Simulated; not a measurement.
# SiO₂: does the functional matter for S of electrons?

SiO₂, tetragonal, space group P4₂/mnm (No. 136), with a = 4.195 Å and c = 2.678 Å. The same cell, computed in the unnamed code with PBEsol and r²SCAN; rigid bands, constant relaxation time.

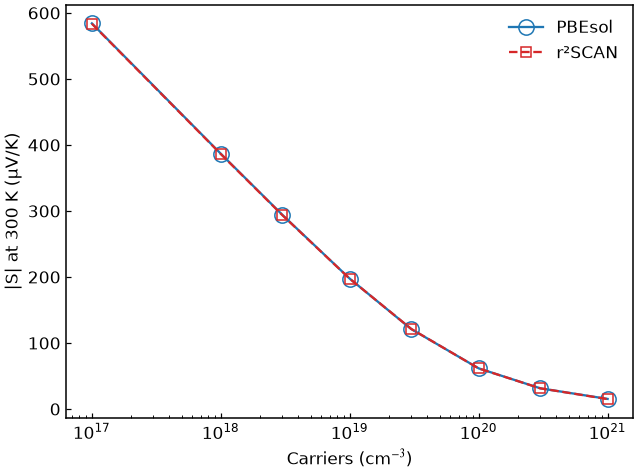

| functional | gap (eV) | |S| at 10²⁰ cm⁻³ (µV/K) |
| --- | --- | --- |
| PBEsol | 5.36 | 62 |
| r²SCAN | 6.37 | 61 |

The gap ranges from 5.36 to 6.37 eV, but |S| of electrons at 10²⁰ cm⁻³ differs by less than 1 µV/K: with one kind of carrier S depends on the shape of its own band edge, not on the gap. A crystal with so wide a gap can hardly be doped like this; the curves show what its bands alone would give. SiO₂ usually takes another structure.

Measured cost of this study's runs, whether or not they are used above (unnamed code, SiO2, 6 atoms, cutoff 600 eV), all on 4 threads of Arm Neoverse V1, shared host:

| run | level | k-mesh | dense mesh | runs | wall time |
| --- | --- | --- | --- | --- | --- |
| SCF | PBEsol | 4×4×6 | – | 1 | 0.87 s |
| cell relaxation | PBEsol | 6×6×8 | – | 2 | 3.4 to 9.6 s each |
| SCF, dense-mesh levels and bands, from a saved state | PBEsol | 6×6×8 | 10×10×16 | 1 | 5.7 s |
| SCF and states at listed k-points, from a saved state | PBEsol | 6×6×8 | – | 1 | 3.5 s |
| SCF | r2SCAN | 6×6×8 | – | 1 | 3.6 s |
| SCF, dense-mesh levels and bands, from a saved state | r2SCAN | 6×6×8 | 10×10×16 | 1 | 8.6 s |
| SCF and states at listed k-points, from a saved state | r2SCAN | 6×6×8 | – | 1 | 5.2 s |

Each time is that of one step. Some steps read the files of earlier runs, which need not all be listed here.
